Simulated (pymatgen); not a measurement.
# V₂CoO₆: X-ray and neutron lines compared

V₂CoO₆ (space group C2/m, No. 12); a = 9.258 Å, b = 3.471 Å, c = 6.607 Å and β = 110.9° (computed by DFT). The two patterns below are simulations from the same structure, for Fe Kα radiation (1.9373 Å) and neutrons of 2.0775 Å (without magnetic scattering). The axis Q = 4π sin θ/λ doesn’t depend on the wavelength, so lines of the same planes stand at the same place.

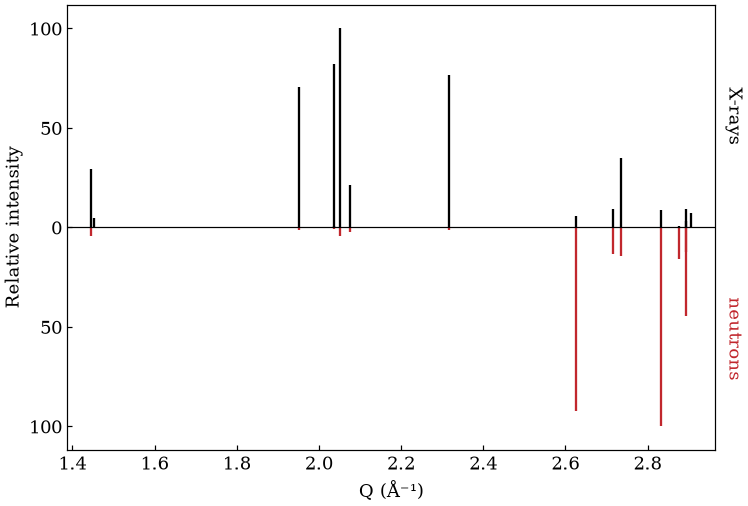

In the range that both cover, (201) (d = 3.064 Å) is the strongest line with X-rays and (310) (d = 2.217 Å) with neutrons. (310) goes from 9 % with X-rays to 100 % with neutrons. (201) goes from 100 % with X-rays to 4 % with neutrons. X-rays scatter from electrons, so Co with 27 of them outweighs O with 8, and the atoms' scattering falls off towards high Q. Neutrons scatter from nuclei, without such a fall-off, and with scattering lengths that have nothing to do with the number of electrons: 2.5 fm for Co, −0.4 fm for V and 5.8 fm for O. The negative sign of V means a phase opposite to that of the other nuclei. The X-ray pattern was computed with B factors of 0.8 to 0.9 Å², the neutron pattern with the atoms at rest. Both patterns are scaled to their strongest line in the range shown; lines under about 0.5 % are missing. The run says nothing on whether this crystal structure is the stable one.

What the underlying runs cost (pymatgen, V2CoO6), all on 1 thread of Arm Neoverse V1, shared host:

| run | wall time |
| --- | --- |
| X-ray powder pattern | 1.4 s |
| neutron powder pattern | 1.5 s |
